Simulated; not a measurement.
# Bands of TaAgO₃ along high-symmetry lines

TaAgO₃ (space group Pm3̄m, No. 221), a = 3.999 Å. These bands were calculated with the LDA functional (a plane-wave cutoff of 420 eV and 6 × 6 × 6 k-points). Dots are the computed points. Zero is the top of the valence band.

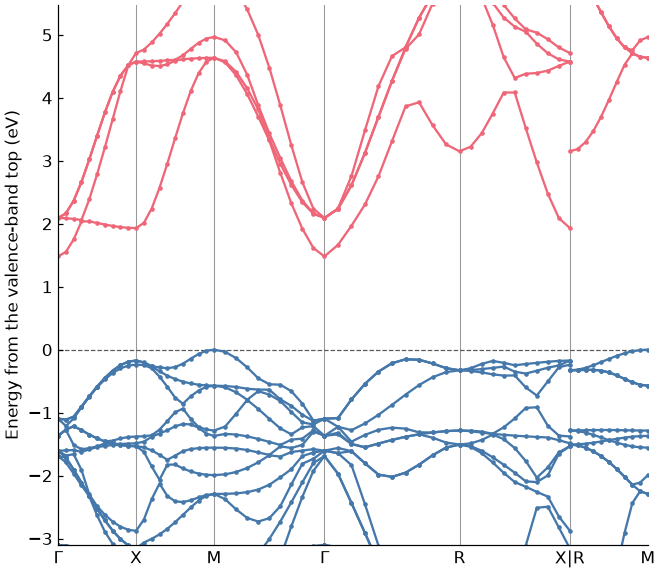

Along this path the valence-band top lies at M and the conduction-band bottom at Γ. That makes an indirect gap of 1.48 eV. Vertical transitions start at 2.10 eV, at X. LDA as a rule gives too small a gap, so the measured one is probably larger. Spin–orbit coupling is left out; with Ta in the crystal it would split and shift some of these bands, gaps included. Whether TaAgO₃ takes this structure at room conditions isn't tested here.

| point | highest filled (eV) | lowest empty (eV) | difference (eV) |
| --- | --- | --- | --- |
| Γ | −1.10 | 1.48 | 2.58 |
| X | −0.17 | 1.93 | 2.10 |
| M | 0.00 | 4.64 | 4.64 |
| R | −0.33 | 3.15 | 3.48 |

Cost of the run (SCF and bands, LDA, TaAgO3, 5 atoms, k-mesh 6×6×6, cutoff 420 eV): 4.7 s of wall time on 4 threads of Arm Neoverse V1, shared host.
